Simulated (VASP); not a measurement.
# Electron bands of SiC, by element

SiC in the hexagonal space group P6₃mc; a = 3.074 Å and c = 5.045 Å. Calculated in VASP with the PBE functional (a plane-wave cutoff of 440 eV and 6 × 6 × 4 k-points). The size of the dots shows how much of each state lies on each element, as shares of the weight projected on atoms.

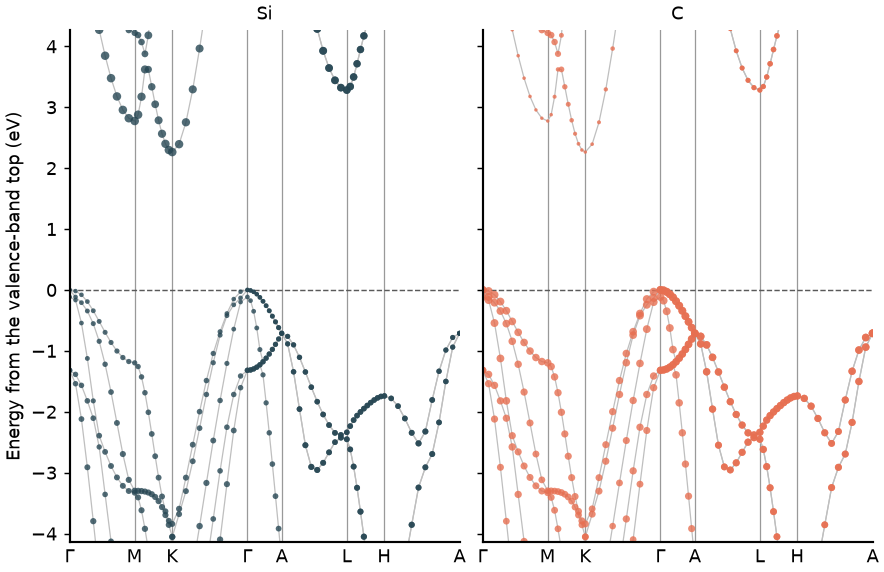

At the valence-band top, at Γ, 76 % of the weight lies on C and 24 % on Si. At the conduction-band bottom, at K, 86 % of the weight lies on Si and 14 % on C. On the lines shown, the highest filled state is at Γ, the lowest empty one at K. The gap between them is 2.26 eV and indirect; the smallest vertical gap is 3.97 eV, at M. PBE as a rule gives too small a gap, so the measured one is probably larger.

The run (VASP, SCF and bands, PBE, SiC, 4 atoms, k-mesh 6×6×4, cutoff 440 eV) took 9.4 s on 8 MPI ranks of AMD EPYC 7R43 (Zen 3), shared host.
